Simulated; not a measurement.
**C (Fd-3m):Ag_C, thermodynamic levels from a 128-atom cell**

Aim: at which Fermi levels does Ag_C in C (Fd-3m) change its charge? The model is a cell of 128 host atoms with 1 C taken out and 1 Ag put in.

Program: an electronic-structure code. Level of theory: place-levels on PBEsol runs: charge-transition levels and formation energies with image-charge correction and potential alignment at the atomic sites; PAW set soft_1. Results are calculated unless marked as measured.

**What experiment says.**

For C, diamond (bulk crystal), “Fermi level pinning by defects can explain the large reported carbon 1s binding energy variations in diamond” (2019, arxiv:1902.02958) quotes earlier work: band gap (band gap, experimental literature value) 5.5 eV [literature value quoted in passing in the introduction; temperature not stated].

## (1) Set-up

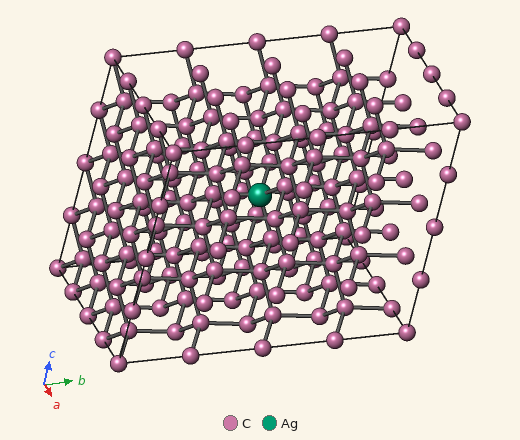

Start, viewed slightly off an axis; carbon pink, silver teal. Bonds to atoms that aren't drawn are left out. Some periodic images of atoms are drawn too.

The cell holds 128 atoms: 127 C and 1 Ag. Its edges and angles: a = 10.052 Å, b = 10.052 Å, c = 10.052 Å, α = 60.0°, β = 60.0°, γ = 60.0°. It derives from C (space group Fd-3m). Nearest the centre at fractional (0.500, 0.500, 0.500): Ag85 at 0.00 Å, C86 at 1.54 Å, C54 at 1.54 Å, C78 at 1.54 Å, C84 at 1.54 Å, C53 at 2.51 Å, C55 at 2.51 Å, C83 at 2.51 Å.

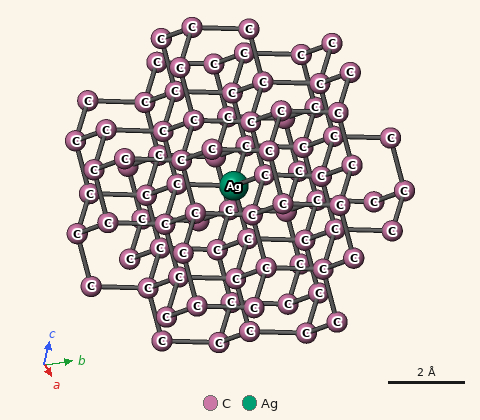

The atoms within 5 Å of the centre.

The host's dielectric constants go in as inputs: 5.87 for the electrons alone, 5.87 with the ions, from a response run on this crystal (DFPT, PBEsol) at that run's own cell.

The cell's shortest repeat is 10.1 Å.

## (2) The runs of each charge state

A transition level is the Fermi level at which two charge states cost the same, so each charge needs its own total energy, at its own relaxed structure.

Each atom starts 0.05 Å or so off its site in a random direction: a symmetric start keeps its symmetry, and would miss off-centre moves and Jahn–Teller distortions. Forces are taken at one point at (¼, ¼, ¼). The cell holds 1 electron more than the neutral one, with a uniform background that keeps it neutral on the whole.

The sampling was tested on the host first: at the k-points planned (1x1x1 shifted 0.25 0.25 0.25) its energy lies 0.034 eV an atom from the dense-mesh value, so the final energies take a denser sampling.

One state's input; the others differ in charge, spin, start and seed, and in occupations where the table says so.

qm1.relax_smeared/input.yaml reads:

```yaml
crystal:
  lattice:
    - [0.0, 7.10752372, 7.10752372]
    - [7.10752372, 0.0, 7.10752372]
    - [7.10752372, 7.10752372, 0.0]
  atoms:
    - { symbol: C, position: [0.0, 0.0, 0.0] }
    - { symbol: C, position: [0.0625, 0.0625, 0.0625] }
[... 50 atom lines left out ...]
    - { symbol: C, position: [0.25, 0.5, 0.5] }
    - { symbol: C, position: [0.3125, 0.5625, 0.5625] }
    - { symbol: C, position: [0.25, 0.5, 0.75] }
    - { symbol: C, position: [0.3125, 0.5625, 0.8125] }
[... 4 atom lines left out ...]
    - { symbol: C, position: [0.25, 0.75, 0.5] }
[... 15 atom lines left out ...]
    - { symbol: C, position: [0.5, 0.25, 0.5] }
    - { symbol: C, position: [0.5625, 0.3125, 0.5625] }
    - { symbol: C, position: [0.5, 0.25, 0.75] }
    - { symbol: C, position: [0.5625, 0.3125, 0.8125] }
[... 2 atom lines left out ...]
    - { symbol: C, position: [0.5, 0.5, 0.25] }
    - { symbol: C, position: [0.5625, 0.5625, 0.3125] }
    - { symbol: Ag, position: [0.5, 0.5, 0.5] }
    - { symbol: C, position: [0.5625, 0.5625, 0.5625] }
    - { symbol: C, position: [0.5, 0.5, 0.75] }
[... 3 atom lines left out ...]
    - { symbol: C, position: [0.5, 0.75, 0.25] }
    - { symbol: C, position: [0.5625, 0.8125, 0.3125] }
    - { symbol: C, position: [0.5, 0.75, 0.5] }
[... 15 atom lines left out ...]
    - { symbol: C, position: [0.75, 0.25, 0.5] }
[... 5 atom lines left out ...]
    - { symbol: C, position: [0.75, 0.5, 0.25] }
[... 1 atom line left out ...]
    - { symbol: C, position: [0.75, 0.5, 0.5] }
[... 10 atom lines left out ...]
    - { symbol: C, position: [0.8125, 0.8125, 0.8125] }
  host:
    repeats: [4, 4, 4]
    atoms:
      - { symbol: C, position: [0.0, 0.0, 0.0] }
      - { symbol: C, position: [0.25, 0.25, 0.25] }
total_charge: -1
basis:
  ecutwfc: 420
  xc_grid: 2
hamiltonian:
  xc: pbesol
  pseudopotentials: { kind: paw, paw: { folder: soft_1 }, xc_functional: pbe }
kpoints:
  mp_grid: { grid: [1, 1, 1], shift: [0.25, 0.25, 0.25] }
scf:
  occupations: { method: fermi_dirac, width: 0.01 }
  max_iter: 80
output:
  forces: true
  charged_corrections:
    epsilon: 5.87
    static_epsilon: 5.87
    defect_position: [0.5, 0.5, 0.5]
relax:
  f_tol: 0.02
  max_steps: 80
  random_displacement: { amplitude: 0.05, seed: 3625 }
checkpoint:
  write: "../qm1.relax_smeared.run"
  compress: false
  write_wavefunctions: true
  write_every: 100000
```

Started as:

```bash
$ dft run input.yaml --threads 4 --pin off --max-ram 7536MiB --backend cpu --events-out ev --progress --plain --runs-dir out
```

Defect states can disperse in a cell of this size, so the energy is taken again at a 2×2×2 shifted mesh, on the relaxed structure.

The run of this state that the levels use, under PBEsol:

qm1.point/input.yaml reads:

```yaml
crystal:
  checkpoint: "../qm1.relax_smeared.run"
  host: checkpoint
total_charge: -1
basis:
  ecutwfc: 420
  xc_grid: 2
hamiltonian:
  xc: pbesol
  pseudopotentials: { kind: paw, paw: { folder: soft_1 }, xc_functional: pbe }
kpoints:
  mp_grid: { grid: [2, 2, 2], shift: [0.5, 0.5, 0.5] }
scf:
  occupations: { method: fermi_dirac, width: 0.01 }
  max_iter: 80
output:
  forces: true
  eigenvalues: true
  charged_corrections:
    epsilon: 5.87
    static_epsilon: 5.87
    defect_position: [0.5, 0.5, 0.5]
  eigenstates: { localisation: true }
  populations: true
  band_densities: [{ bands: [v1, v1] }, { bands: [c1, c1] }]
  write_density: true
  write_potential: true
  volumetric_format: npy
  elf: true
checkpoint:
  read: "../qm1.relax_smeared.run"
  write: "../qm1.point.run"
  compress: false
  write_wavefunctions: false
  write_every: 100000
```

Relaxations under PBEsol at one point at (¼, ¼, ¼); times on 4 threads of Arm Neoverse V1, shared host:

```tsv
charge	moment (μB)	occupations	outcome	steps	largest displacement against the far atoms (Å)	time
−1	0	fixed	not converged	-	-	68 s
−1	0	fermi-dirac	converged	9	0.37	2.8 min
0	1	fixed	converged	10	0.38	12 min
+1	0	fixed	converged	10	0.39	3.4 min
−1	2	fixed	converged	10	0.40	6.6 min
+1	2	fixed	converged	12	0.37	8.4 min
```

Single points under PBEsol at a 2×2×2 shifted mesh; times on 4 threads of Arm Neoverse V1, shared host:

```tsv
charge	moment (μB)	occupations	outcome	time
−1	0	fermi-dirac	converged	2.4 min
0	1	fermi-dirac	converged	5.9 min
+1	0	fermi-dirac	converged	2.3 min
−1	2	fermi-dirac	converged	5.4 min
+1	2	fermi-dirac	converged	5.2 min
```

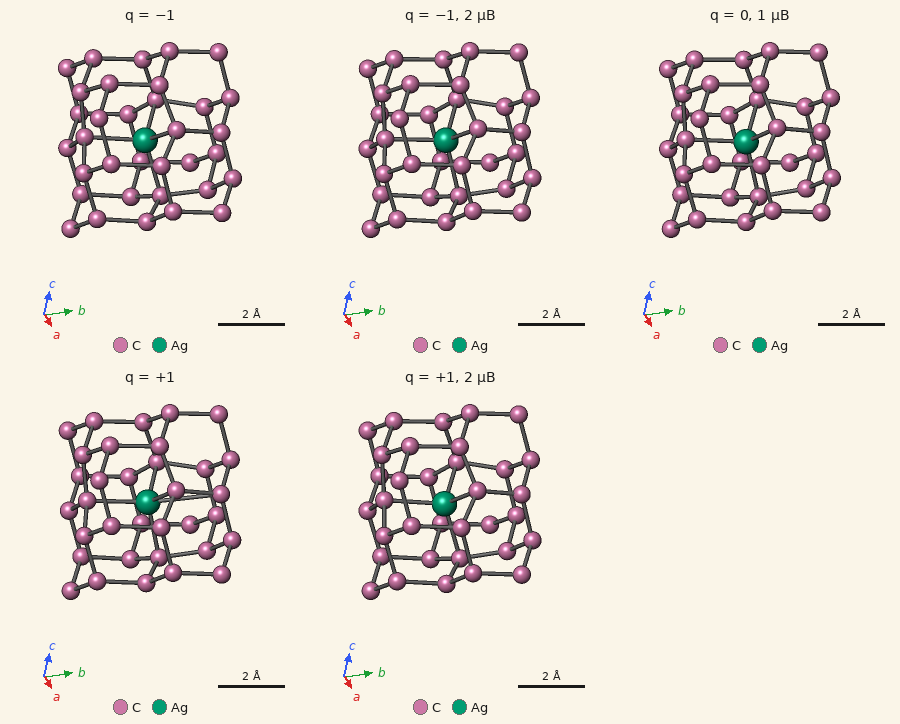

The structures near the centre after relaxation with PBEsol, by charge.

Distances (Å) from Ag85 to the nearest atoms after relaxation with PBEsol:

```tsv
charge	moment (μB)	1.	2.	3.	4.	5.	6.
−1	0	C 1.88	C 1.88	C 1.89	C 1.89	C 2.53	C 2.53
−1	2	C 1.88	C 1.89	C 1.89	C 1.89	C 2.53	C 2.53
0	1	C 1.88	C 1.88	C 1.90	C 1.90	C 2.52	C 2.52
+1	0	C 1.86	C 1.88	C 1.88	C 1.90	C 2.45	C 2.51
+1	2	C 1.88	C 1.88	C 1.89	C 1.89	C 2.51	C 2.51
```

## (3) Levels against the band edges, PBEsol

A charged cell interacts with its images and the background, and its potential has another zero than the host's. place-levels removes the first by a point-charge model, screened by the static dielectric constant since the ions have relaxed around the charge, and the second by comparing potentials at atoms far from the defect.

The host is a run of the defect-free crystal in the same cutoffs, grids and k-points, so that basis and sampling errors cancel in part in the differences. The host is run in a cell of 2 atoms on a matching mesh. Its band edges are searched through the zone by a band path, so the gap is smaller than, or equal to, that on the mesh. Chemical potentials are energies per atom of C (diamond) and Ag (fcc), run with the same functional and cutoff. Carbon is taken as diamond, which semilocal functionals can put about 0.1 eV an atom over graphite.

levels.point.yaml reads:

```yaml
host:
  run: host.point.run
states: [qm1.point.run, q0_M1.point.run, qp1.point.run, qm1_M2.point.run, qp1_M2.point.run]
geometry_from:
  qm1.point.run: qm1.relax_smeared.run
  q0_M1.point.run: q0_M1.relax.run
  qp1.point.run: qp1.relax.run
  qm1_M2.point.run: qm1_M2.relax.run
  qp1_M2.point.run: qp1_M2.relax.run
  host.point.run: host.relax.run
chemical_potentials:
  C:
    energy: -246.668769
    dataset: "<sha256 of the dataset>"
  Ag:
    energy: -7522.305507
    dataset: "<sha256 of the dataset>"
epsilon: 5.87
static_epsilon: 5.87
vertical:
  - { from: qm1.point.run, to: qm1.point_neutral.run }
  - { from: qp1.point.run, to: qp1.point_neutral.run }
  - { from: qm1_M2.point.run, to: qm1_M2.point_neutral.run }
  - { from: qp1_M2.point.run, to: qp1_M2.point_neutral.run }
```

Started as:

```bash
$ dft place-levels levels.point.yaml -- --threads 4 --pin off --max-ram 7536MiB
```

Numbers of over 12 decimals in the logs are rounded to 6 here.

The log of the run:

```text
[... repeated set-up lines and file paths are left out, and long positions are rounded to six places ...]
(+1/0) 1.216 eV above the valence edge, 2.804 eV under the conduction edge
(0/-1) 2.553 eV above the valence edge, 1.467 eV under the conduction edge
formation energy of charge +1: +13.378 eV with the Fermi level at the valence edge
formation energy of charge 0: +14.594 eV with the Fermi level at the valence edge
formation energy of charge -1: +17.147 eV with the Fermi level at the valence edge
vertical -1 to 0: no energy, since no alignment is typed
  the change from vertical[0].from (qm1.point.run) to vertical[0].to (qm1.point_neutral.run): by its potential at epsilon 5.87 it stands at 0.527 0.521 0.521, with an rms radius of about 2.1 Å (1.2 1.3 1.3 Å across the planes of the cell's vectors); [...]
vertical +1 to 0: no energy, since no alignment is typed
  the change from vertical[1].from (qp1.point.run) to vertical[1].to (qp1.point_neutral.run): by its potential at epsilon 5.87 it stands at 0.531 0.529 0.531, with an rms radius of about 2.2 Å (1.2 1.3 1.3 Å across the planes of the cell's vectors); [...]
vertical -1 to 0: no energy, since no alignment is typed
  the change from vertical[2].from (qm1_M2.point.run) to vertical[2].to (qm1_M2.point_neutral.run): by its potential at epsilon 5.87 it stands at 0.514 0.523 0.522, with an rms radius of about 2.3 Å (1.3 1.3 1.3 Å across the planes of the cell's vectors); [...]
vertical +1 to 0: no energy, since no alignment is typed
  the change from vertical[3].from (qp1_M2.point.run) to vertical[3].to (qp1_M2.point_neutral.run): by its potential at epsilon 5.87 it stands at 0.526 0.513 0.513, with an rms radius of about 2.4 Å (1.3 1.4 1.4 Å across the planes of the cell's vectors); [...]
  edges by pbesol, gap 4.020 eV; the host is sampled to repeats of 20.10 Å
  the defect's cells are sampled to repeats of 20.10 Å, like sampling
  charge +1: -38849.3950 eV with its correction of +0.695 eV, at epsilon 5.87, aligned at sites: +0.2991 eV, mean over 41 atomic sites at or beyond 5.03 Å from the defect at [0.5000, 0.5000, 0.5000], with +0.000000 for the charge's moments and without [...]
  charge 0: +0.000 eV for its dipole among its images, +0.000 omitted
  states[1] (q0_M1.point.run): levels filled in part (TS 0.003 eV): its energy is of no whole electron's
  charge -1: -38818.5577 eV with its correction of +0.005 eV, at epsilon 5.87, aligned at sites: +0.3902 eV, mean over 41 atomic sites at or beyond 5.03 Å from the defect at [0.5000, 0.5000, 0.5000], with +0.000000 for the charge's moments and without [...]
  charge +1: states[2] (qp1.point.run) stands 0.008 eV higher, with a moment of 0.00 μB against 2.00
  charge -1: states[0] (qm1.point.run) stands 0.052 eV higher, with a moment of 0.00 μB against 2.00
  states[0] (qm1.point.run): levels filled in part (TS 0.005 eV): its energy is of no whole electron's
  of states[4] (qp1_M2.point.run): its moments are held at its close (magnetization.spin_locking), by a field of 0.023 eV a Bohr magneton, and its energy and levels are of the state that this holds: a run that lets them go can end lower
  of states[3] (qm1_M2.point.run): its alignment with the host at atomic sites is doubtful: the mean over the far sites moves by +0.0651 eV from their farther parts to their nearer, more than 0.05 eV. [...]
  of states[0] (qm1.point.run): its alignment with the host at atomic sites is doubtful: the mean over the far sites moves by +0.0647 eV from their farther parts to their nearer, more than 0.05 eV. [...]
  vertical[0].from (qm1.point.run): levels filled in part (TS 0.005 eV): its energy is of no whole electron's
  vertical[0].to (qm1.point_neutral.run): levels filled in part (TS 0.003 eV): its energy is of no whole electron's
  of vertical[0].to (qm1.point_neutral.run): its moments are held at its close (magnetization.spin_locking), by a field of 0.013 eV a Bohr magneton, and its energy and levels are of the state that this holds: a run that lets them go can end lower
  vertical[1].to (qp1.point_neutral.run): levels filled in part (TS 0.004 eV): its energy is of no whole electron's
  of vertical[1].to (qp1.point_neutral.run): its moments are held at its close (magnetization.spin_locking), by a field of 0.032 eV a Bohr magneton, and its energy and levels are of the state that this holds: a run that lets them go can end lower
  vertical[2].to (qm1_M2.point_neutral.run): levels filled in part (TS 0.003 eV): its energy is of no whole electron's
  of vertical[2].to (qm1_M2.point_neutral.run): it set out from the moments of a save, which an earlier run chose (saved_moments_taken); [...]
  of vertical[3].from (qp1_M2.point.run): its moments are held at its close (magnetization.spin_locking), by a field of 0.023 eV a Bohr magneton, and its energy and levels are of the state that this holds: a run that lets them go can end lower
  vertical[3].to (qp1_M2.point_neutral.run): levels filled in part (TS 0.004 eV): its energy is of no whole electron's
  of vertical[3].to (qp1_M2.point_neutral.run): it set out from the moments of a save, which an earlier run chose (saved_moments_taken); [...]
```

The job ended after 0.96 s (4 threads of Arm Neoverse V1, shared host).

Levels between the charges placed, in eV above the valence top:

```tsv
	gap (eV)	(+1/0)	(0/−1)
PBEsol	4.02	1.22	2.55
```

Corrections by state:

```tsv
charge	moment (μB)	image terms and alignment (eV)	band filling (eV)	ε used	over the lowest of its charge, as the program ranks them, band filling apart (eV)
+1	2.0	0.695	-	5.87	0.000
0	1.0	0.000	-	-	0.000
−1	2.0	0.005	-	5.87	0.000
+1	0.0	0.692	-	5.87	0.008
−1	0.0	0.007	-	5.87	0.052
```

The charged structures listed were also run neutral, and place-levels reads from each pair, by the potential or the spins, how wide the charge is by which they differ; that can be the carrier of either run.

```tsv
charge	rms radius (Å)	spread where it is widest against the cell (Å)	wide from (Å)	reading
+1	2.4	1.42	1.42	narrow
−1	2.3	1.34	1.42	narrow
```

The neutral runs of these pairs need not share the spin of the lowest neutral state, and very wide values only mean spread over the cell.

From the program's caveats on the states, each cut to its opening words:

- charge +1 (2 μB): its moments are held at its close (magnetization.spin_locking), by a field of 0.023 eV a Bohr magneton, and its energy and levels are of the state that this [...]
- charge −1 (2 μB): its alignment with the host at atomic sites is doubtful: the mean over the far sites moves by +0.0651 eV from their farther parts to their nearer, more than [...]
- charge −1: its alignment with the host at atomic sites is doubtful: the mean over the far sites moves by +0.0647 eV from their farther parts to their nearer, more than [...]

Chemical potentials of the elements' reference phases, run alike. Formation energy by charge state (elemental references; gap 4.02 eV):

```tsv
charge	at valence top (eV)	at conduction bottom (eV)	correction included (eV)
+1	13.38	17.40	0.69
0	14.59	14.59	0.00
−1	17.15	13.13	0.01
```

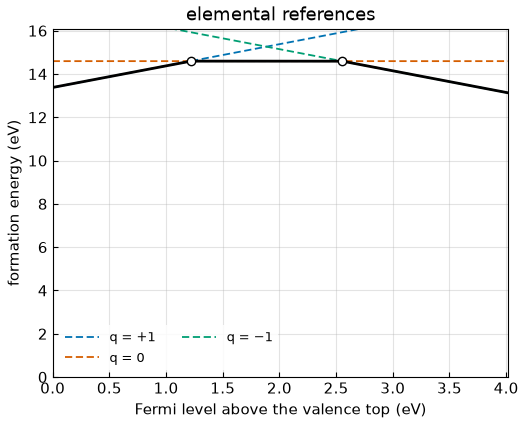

Formation energy against Fermi level; the thick line follows the lowest charge state and circles mark the transition levels.

Charge transition levels, in eV, zero at the valence-band top of the host:

```tsv
	conduction bottom	valence top
Ag_C	4.02	0.00
```

```tsv
	level	energy (eV)
Ag_C	(+1/0)	1.22
Ag_C	(0/−1)	2.55
```

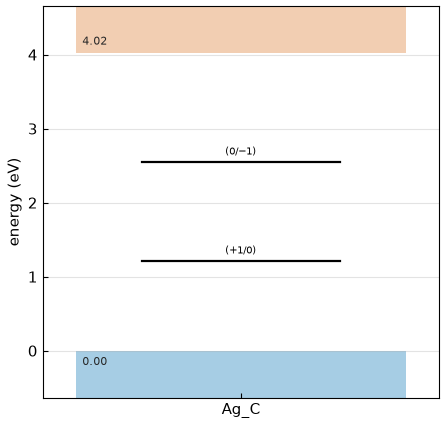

Charge transition levels. Shaded: valence and conduction bands.

## (4) Outcome

```yaml
gap_of_the_host: 4.02 eV (PBEsol)
level_plus_1_over_0: 1.22 eV above the valence top
level_0_minus_1: 2.55 eV above the valence top
lowest_of_the_charges_placed_just_above_the_valence_top_0p02_ev: +1
lowest_of_the_charges_placed_just_below_the_conduction_bottom_0p02_ev: −1
lowest_formation_energy_at_mid_gap_of_the_charges_run_elemental_references: 14.59 eV
```

What this shows: Of the charges placed (−1, 0 and +1), the lowest changes at 1.22 eV (+1/0) and 2.55 eV (0/−1) above the valence top, in a gap of 4.02 eV. Charges above +1 and below −1 were not placed, so these runs say nothing of levels that involve them. States placed: +1 at 2 μB and 0 μB; 0 at 1 μB; −1 at 2 μB and 0 μB. Other spin states or structures, where not listed, weren't placed. Ag is taken at its element; compounds, which aren't counted here, bound the chemical potentials and would shift these formation energies. The program doubts the alignment of potentials for at least one state, a sign that the cell is small. Keep in mind: PBEsol makes the gap too small and tends to spread out bound carriers; spin–orbit coupling, which can matter with heavy atoms, is left out; force components of up to 0.52 eV/Å remain in a run at the final settings.

Calculation against experiment:

| quantity | measured | PBEsol |
| --- | --- | --- |
| band gap (least gap of the host) (eV) | 5.5 | 4.02 (-1.48 eV) |

Measured values from arxiv:1902.02958 (2019).

Verdict: The band gap is off by -1.48 eV: a clear miss. Local and semilocal functionals usually give gaps below the measured ones. Zero-point and thermal motion shift the measured gap.

[Logs are printed without paths, hosts, clocks, repeated set-up lines and the standing remarks that a program may print on its own settings, such as how far it seeks lower states.]

[Hosts, paths, dates, database ids (printed as entryN), source tags and the programs' standing remarks are cut or masked in the printed files.]

[Where a table of states has a column of steps, it counts the stored structures, which are thinned; the runs took as many ionic steps or more.]

[A defect's name tells the site on which it was built; relaxed atoms can leave that site.]

[For some hosts the program warned that the k-mesh of the response run may be too coarse for force constants and the static dielectric constant; such warnings are not shown here.]
